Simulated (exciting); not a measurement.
# Electron–core-hole interaction in the Rb L₃ spectrum of RbCl, part 2 of 3

How far do the exchange and direct terms reshape the Rb L₃ edge of RbCl?

exciting sodium; X-ray absorption, core-level Bethe-Salpeter equation, exchange and statically screened direct term, Tamm-Dancoff, all-electron LAPW+lo LDA.

So far. Step 3 (A richer basis for the empty states): Against the first ground state the total energy moves by -3 meV an atom and the gap by -0.04 eV.

**4. Screening, kernels and BSE for Rb atom 1**

The absorber has 8 Cl at 3.24 Å (cubic, site symmetry m-3m).

input.xml reads:

```
<input>
  <title>RbCl</title>
  <structure speciespath="." autormt="false" epslat="1.0e-5">
    <crystal>
      <basevect>7.0675757048 0.0000000000 0.0000000000</basevect>
      <basevect>0.0000000000 7.0675757048 0.0000000000</basevect>
      <basevect>0.0000000000 0.0000000000 7.0675757048</basevect>
    </crystal>
    <species speciesfile="Rb.xml" rmt="2.464">
      <atom coord="0.0000000000 0.0000000000 0.0000000000"/>
    </species>
    <species speciesfile="Cl.xml" rmt="2.300">
      <atom coord="0.5000000000 0.5000000000 0.5000000000"/>
    </species>
  </structure>
  <groundstate do="skip" xctype="LDA_PW" ngridk="4 4 4" rgkmax="7" gmaxvr="14" nempty="8" swidth="0.001" maxscl="100" epsengy="1e-5"/>
  <xs xstype="BSE" ngridk="4 4 4" ngridq="4 4 4" vkloff="0.097 0.273 0.493" rgkmax="7" nempty="29" gqmax="3" lmaxapwwf="5" lmaxemat="3" broad="0.02352" tevout="true">
    <energywindow intv="64.105 65.721" points="439"/>
    <screening screentype="full" nempty="48"/>
    <BSE xas="true" xasspecies="1" xasatom="1" xasedge="L3" bsetype="singlet" nstlxas="1 25"/>
    <qpointset>
      <qpoint>0 0 0</qpoint>
    </qpointset>
    <plan>
      <doonly task="xsgeneigvec"/>
      <doonly task="writepmatxs"/>
      <doonly task="scrgeneigvec"/>
      <doonly task="scrwritepmat"/>
      <doonly task="screen"/>
      <doonly task="scrcoulint"/>
    </plan>
  </xs>
</input>
```

input.xml for the exchange start (cutoff and plan only) reads:

```
  gqmax="2"
  <plan>
    <doonly task="exccoulint"/>
  </plan>
```

input.xml for the last start (plan only) reads:

```
  <plan>
    <doonly task="bse"/>
  </plan>
```

Command:

```
> OMP_NUM_THREADS=1 mpirun -n 2 exciting
> OMP_NUM_THREADS=1 mpirun -n 2 exciting
> OMP_NUM_THREADS=2 exciting
```

Numbers of over 12 decimals in the logs are rounded to 6 here.

What it wrote:

```text
| EXCITING SODIUM started for task xsgeneigvec ( 301)                          =
One-shot GS runs for BSE calculations
One-shot GS runs for k+qmt/2 grids
Info(xsgeneigvec): Generating eigenvectors for Q-point      1
Info(xsgeneigvec): Generation of eigenvectors finished
| EXCITING SODIUM started for task writepmatxs ( 320)                          =
Info(writepmatxs): Momentum matrix elements finished
| EXCITING SODIUM started for task scrgeneigvec ( 401)                         =
One-shot GS runs for BSE calculations
One-shot GS runs for k+qmt/2 grids
Info(xsgeneigvec): Generating eigenvectors for Q-point      1
Using screening GS parameters.
Info(xsgeneigvec): Generation of eigenvectors finished
| EXCITING SODIUM started for task scrwritepmat ( 420)                         =
Info(writepmatxs): Momentum matrix elements finished
Info(scrwritepmat): Momentum matrix elements for screening finished
| EXCITING SODIUM started for task screen ( 430)                               =
Info(screenlauncher): Calculating screening for unshifted q-grid.
Info(screenlauncher): Number of q points:      10
Info(screenlauncher): lowest (partially)  unoccupied state:      9
Info(screenlauncher): highest (partially) occupied state  :      8
Info(screenlauncher): number of occupied states considered:    8
Info(screenlauncher): number of unoccupied states considered:   49
Info(screenlauncher): Starting loop over q-points
Info(screenlauncher): Screening for unshifted q-grid finished
Info(screenlauncher): Screening finished
| EXCITING SODIUM started for task scrcoulint ( 440)                           =
Info(scrcoulintlauncher): Setting up screened Coulomb interaction matrix W.
Info(scrcoulintlauncher): Using momentum transfer vectors from list :   1 to  1
Info(scrcoulintlauncher): Calculating screened Coulomb interaction matrix W
Info(scrcoulintlauncher): Momentum transfer list index: iqmt=  1
Info(scrcoulintlauncher): Momentum transfer: vqmtl=   0.000   0.000   0.000
Info(scrcoulintlauncher): Calculating RR block of W
Info(scrcoulint): Inspecting occupations...
Info(setranges_modxs): Number of non-reduced k-points:       64
Info(setranges_modxs): Number of states considered:       38
Info(setranges_modxs): Number of (partially) occupied states:       28
Info(setranges_modxs): Highest (partially) occupied states:        8
Info(setranges_modxs): Number of (partially) unoccupied states:       30
Info(setranges_modxs): Lowest (partially) unoccupied states:        9
Info(scrcoulint): Selecting transitions...
Info(select_transitions): Inspecting transitions in the  band interval:
  lowest occupied state:   7
  highest occupied state:  10
  lowest unoccupied state:   9
  highest unoccupied state:  33
  Opening gap with a scissor of:      0.000/H      0.000/eV
Info(select_transitions): Number of participating transitions:    6400
Info(scrcoulint): Size of file SCCLI will be about     0.309944 GB
Info(scrcoulint): Using q-grid
Info(scrcoulint): Number of reduced q-points:     10
Info(scrcoulint): Number of non-reduced q-points:     64
Info(scrcoulint): Calculating W(G1,G2,qr) fourier coefficients
Info(scrcoulint): Calculating W matrix elements
Info(scrcoulintlauncher): Screened coulomb interaction finished for iqmt=   1
| EXCITING SODIUM started for task exccoulint ( 441)                           =
Info(exccoulintlauncher): Setting up exchange interaction matrix V.
Info(exccoulintlauncher): Using momentum transfer vectors from list :   1 to  1
Info(exccoulintlauncher):Calculating exchange interaction matrix V
Info(exccoulintlauncher): Momentum transfer list index: iqmt=  1
Info(exccoulintlauncher): Momentum transfer: vqmtl=   0.000   0.000   0.000
Info(exccoulintlauncher): Calculating RR block of V
Info(exccoulint): Inspecting occupations...
Info(setranges_modxs): Number of non-reduced k-points:       64
Info(setranges_modxs): Number of states considered:       38
Info(setranges_modxs): Number of (partially) occupied states:       28
Info(setranges_modxs): Highest (partially) occupied states:        8
Info(setranges_modxs): Number of (partially) unoccupied states:       30
Info(setranges_modxs): Lowest (partially) unoccupied states:        9
Info(exccoulint): Selecting transitions...
Info(select_transitions): Inspecting transitions in the  band interval:
  lowest occupied state:   7
  highest occupied state:  10
  lowest unoccupied state:   9
  highest unoccupied state:  33
  Opening gap with a scissor of:      0.000/H      0.000/eV
Info(select_transitions): Number of participating transitions:    6400
Info(exccoulint): Size of file EXCLI will be about     0.309944 GB
Info(exccoulint): Generating plane wave matrix elements for momentum transfer iqmt=   1
  Timing (in seconds)	   :     650.133
Info(exccoulint): Generating V matrix elements
Info(exccoulint): Zeroing Coulomb potential at G+qmt index:  1
Info(exccoulintlauncher): Exchange interaction finished for iqmt=   1
| EXCITING SODIUM started for task bse ( 445)                                  =
Info(bselauncher): Init time:    0.692321
Info(bselauncher): Setting up and diagonalizing BSE Hamiltonian.
Info(bselauncher): Using momentum transfer vectors from list :   1 to  1
Info(bselauncher): Distributing qmt-points over   1 processes.
Info(bselauncher): BSE type: singlet
Info(bselauncher): Momentum transfer list index: iqmt=  1
Info(bselauncher): Momentum transfer: vqmtl=   0.000   0.000   0.000
Info(bse): Inspecting occupations...
Info(setranges_modxs): Number of non-reduced k-points:       64
Info(setranges_modxs): Number of states considered:       38
Info(setranges_modxs): Number of (partially) occupied states:       28
Info(setranges_modxs): Highest (partially) occupied states:        8
Info(setranges_modxs): Number of (partially) unoccupied states:       30
Info(setranges_modxs): Lowest (partially) unoccupied states:        9
Info(select_transitions): Inspecting transitions in the  band interval:
  lowest occupied state:   7
  highest occupied state:  10
  lowest unoccupied state:   9
  highest unoccupied state:  33
  Opening gap with a scissor of:      0.000/H      0.000/eV
Info(select_transitions): Number of participating transitions:    6400
Info(bse): Selecting transitions...
Info(bse):bsegap (eV):  1756.951437
Info(bse): Assembling BSE matrix
  RR/RA blocks of global BSE-Hamiltonian:
  Size of the Hamiltonian:    6400
  Number of k-points:      64
  Distributing matrix to   1 processes
  Local matrix shape   6400 x  6400
Info(bse): max local RAM needed for BSE matrices ~     0.610352 GB
Info(setup_bse_block): Setting up RR part of hamiltonian
Info(setup_bse_block): Singlet spin state
Info(bse): Diagonalizing RR Hamiltonian (TDA)
Info(bse): Invoking Lapack routine ZHEEVR
      6400 eigen solutions found in the interval:
         i1=       1 i2=    6400
Info(bse): Writing excition energies and oscillator strengths to text file.
Info(makespectrum_dist): Making spectrum using formula for coupling with time reversed AR basis.
Info(makespectrum_dist): Using formalism for vanishing momentum transfer.
Info(writederived): Writing quantities derived from the macroscopic dielectric function.
Info(bselauncher): Spectrum finished for iqmt=  1
Info(bselauncher): All done for BSE type singlet
```

Run time: 20 min. Hardware: 2 MPI ranks of Arm Neoverse V2, shared host.

Wall time by task: xsgeneigvec 4.9 s, writepmatxs 8.3 s, scrgeneigvec 2.7 s, scrwritepmat 1.7 s, screen 58 s, scrcoulint 4.4 min, exccoulint 11 min, bse 3.4 min.

The Rb L₃ spectrum of Rb atom 1 (energy from the Kohn–Sham onset, core level to the lowest empty state found on the meshes used, 1756.37 eV; the ground-state mesh sets it, and the shifted mesh has its lowest transition 0.58 eV above it; Im ε scaled to the maximum of the singlet run; cut below the end of the band set):

```
E (eV)  Im ε
  -6.0  0.03
  -5.0  0.04
  -4.0  0.07
  -3.0  0.15
  -2.0  0.51
  -1.0  0.79
   0.0  0.68
   1.0  0.32
   2.0  0.26
   3.0  0.23
   4.0  0.24
   5.0  0.24
   6.0  0.35
   7.0  0.25
   8.0  0.20
   9.0  0.16
  10.0  0.16
  11.0  0.15
  12.0  0.18
  13.0  0.21
  14.0  0.20
  15.0  0.18
  16.0  0.18
  17.0  0.16
  18.0  0.15
  19.0  0.16
  20.0  0.12
```

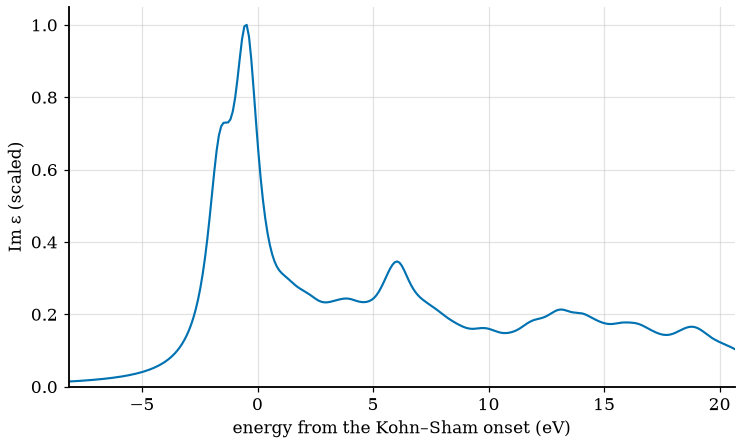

The Rb L₃ edge of Rb atom 1.

Maxima (height): -0.5 eV (1.00), 6.0 eV (0.35), 13.2 eV (0.21) and 18.8 eV (0.17).

The Hamiltonian has 6400 rows. The lowest groups of eigenvalues and the brightest ones, on the scale above (the program counts from the shifted mesh's onset, 0.58 eV higher). Core spinors bring spin-forbidden partners, so dark means forbidden by spin or by symmetry, and the shifted mesh splits states that symmetry would keep together:

```
energy (eV)  states within 10 meV  relative strength
     -1.657                     4               0.77
     -1.635                     4               0.60
     -1.399                     4               0.10
     -0.495                     4               0.95
     -0.476                     4               1.00
     -0.462                     4               0.53
      6.110                     4               0.17
      6.138                     4               0.11
```

**5. Independent particles**

input.xml, as its differences from that of step 4:

```diff
@@ -19,3 +19,3 @@
     <screening screentype="full" nempty="48"/>
-    <BSE xas="true" xasspecies="1" xasatom="1" xasedge="L3" bsetype="singlet" nstlxas="1 25"/>
+    <BSE xas="true" xasspecies="1" xasatom="1" xasedge="L3" bsetype="IP" nstlxas="1 25"/>
     <qpointset>
@@ -24,8 +24,3 @@
     <plan>
-      <doonly task="xsgeneigvec"/>
-      <doonly task="writepmatxs"/>
-      <doonly task="scrgeneigvec"/>
-      <doonly task="scrwritepmat"/>
-      <doonly task="screen"/>
-      <doonly task="scrcoulint"/>
+      <doonly task="bse"/>
     </plan>
```

Command:

```
> OMP_NUM_THREADS=2 exciting
```

What it wrote:

```text
| EXCITING SODIUM started for task bse ( 445)                                  =
Info(bselauncher): Init time:    0.688358
Info(bselauncher): Setting up and diagonalizing BSE Hamiltonian.
Info(bselauncher): Using momentum transfer vectors from list :   1 to  1
Info(bselauncher): Distributing qmt-points over   1 processes.
Info(bselauncher): BSE type: IP
Info(bselauncher): Momentum transfer list index: iqmt=  1
Info(bselauncher): Momentum transfer: vqmtl=   0.000   0.000   0.000
Info(bse): Inspecting occupations...
Info(setranges_modxs): Number of non-reduced k-points:       64
[...]
highest unoccupied state:  33
  Opening gap with a scissor of:      0.000/H      0.000/eV
Info(select_transitions): Number of participating transitions:    6400
Info(bse): Selecting transitions...
Info(bse):bsegap (eV):  1756.951437
Info(bse): IP requested, nothing much to do
Info(bse): Writing excition energies and oscillator strengths to text file.
Info(makespectrum_dist): Making spectrum using formula for coupling with time reversed AR basis.
Info(makespectrum_dist): Using formalism for vanishing momentum transfer.
Info(writederived): Writing quantities derived from the macroscopic dielectric function.
Info(bselauncher): Spectrum finished for iqmt=  1
Info(bselauncher): All done for BSE type IP
```

It took 1.5 s on 2 threads.

Maxima (height): 5.1 eV (0.38), 9.4 eV (0.49), 15.3 eV (0.29), 17.8 eV (0.28) and 20.2 eV (0.31). The spectrum differs from the singlet run by 84 % r.m.s. The highest maximum lies at 9.4 eV (0.49), against -0.5 eV (1.00).

**6. Exchange alone**

input.xml, as its differences from that of step 5:

```diff
@@ -19,3 +19,3 @@
     <screening screentype="full" nempty="48"/>
-    <BSE xas="true" xasspecies="1" xasatom="1" xasedge="L3" bsetype="IP" nstlxas="1 25"/>
+    <BSE xas="true" xasspecies="1" xasatom="1" xasedge="L3" bsetype="RPA" nstlxas="1 25"/>
     <qpointset>
```

Command:

```
> OMP_NUM_THREADS=2 exciting
```

What it wrote:

```text
| EXCITING SODIUM started for task bse ( 445)                                  =
Info(bselauncher): Init time:    0.689194
Info(bselauncher): Setting up and diagonalizing BSE Hamiltonian.
Info(bselauncher): Using momentum transfer vectors from list :   1 to  1
Info(bselauncher): Distributing qmt-points over   1 processes.
Info(bselauncher): BSE type: RPA
Info(bselauncher): Momentum transfer list index: iqmt=  1
Info(bselauncher): Momentum transfer: vqmtl=   0.000   0.000   0.000
Info(bse): Inspecting occupations...
Info(setranges_modxs): Number of non-reduced k-points:       64
[...]
Info(setup_bse_block): Setting up RR part of hamiltonian
Info(setup_bse_block): Using RPA approximation
Info(bse): Diagonalizing RR Hamiltonian (TDA)
Info(bse): Invoking Lapack routine ZHEEVR
      6400 eigen solutions found in the interval:
         i1=       1 i2=    6400
Info(bse): Writing excition energies and oscillator strengths to text file.
Info(makespectrum_dist): Making spectrum using formula for coupling with time reversed AR basis.
Info(makespectrum_dist): Using formalism for vanishing momentum transfer.
Info(writederived): Writing quantities derived from the macroscopic dielectric function.
Info(bselauncher): Spectrum finished for iqmt=  1
Info(bselauncher): All done for BSE type RPA
```

Elapsed: 3.4 min, on 2 threads.

Maxima (height): 5.1 eV (0.38), 9.4 eV (0.49), 15.3 eV (0.29), 17.8 eV (0.28) and 20.2 eV (0.31). The spectrum is that of the independent-particle run within 1 %.

**7. Direct term alone**

input.xml, as its differences from that of step 6:

```diff
@@ -19,3 +19,3 @@
     <screening screentype="full" nempty="48"/>
-    <BSE xas="true" xasspecies="1" xasatom="1" xasedge="L3" bsetype="RPA" nstlxas="1 25"/>
+    <BSE xas="true" xasspecies="1" xasatom="1" xasedge="L3" bsetype="triplet" nstlxas="1 25"/>
     <qpointset>
```

Command:

```
> OMP_NUM_THREADS=2 exciting
```

What it wrote:

```text
| EXCITING SODIUM started for task bse ( 445)                                  =
Info(bselauncher): Init time:    0.693239
Info(bselauncher): Setting up and diagonalizing BSE Hamiltonian.
Info(bselauncher): Using momentum transfer vectors from list :   1 to  1
Info(bselauncher): Distributing qmt-points over   1 processes.
Info(bselauncher): BSE type: triplet
Info(bselauncher): Momentum transfer list index: iqmt=  1
Info(bselauncher): Momentum transfer: vqmtl=   0.000   0.000   0.000
Info(bse): Inspecting occupations...
[...]
Info(setup_bse_block): Setting up RR part of hamiltonian
Info(setup_bse_block): Triplet spin state
Info(bse): Diagonalizing RR Hamiltonian (TDA)
Info(bse): Invoking Lapack routine ZHEEVR
      6400 eigen solutions found in the interval:
         i1=       1 i2=    6400
Info(bse): Writing excition energies and oscillator strengths to text file.
Info(makespectrum_dist): Making spectrum using formula for coupling with time reversed AR basis.
Info(makespectrum_dist): Using formalism for vanishing momentum transfer.
Info(writederived): Writing quantities derived from the macroscopic dielectric function.
Info(bselauncher): Spectrum finished for iqmt=  1
Info(bselauncher): All done for BSE type triplet
```

Elapsed: 3.2 min, on 2 threads.

Maxima (height): -0.5 eV (1.00), 6.0 eV (0.35), 13.2 eV (0.21) and 18.8 eV (0.17). The spectrum is that of the singlet run within 1 %.

[end of part 2 of 3]

[Banner, clock and machine lines of the logs are left out without a mark of their own.]

[Logs are printed without paths, hosts, clocks, repeated set-up lines and the standing remarks that a program may print on its own settings, such as how far it seeks lower states.]

[Hosts, paths, dates, database ids (printed as entryN), source tags and the programs' standing remarks are cut or masked in the printed files.]
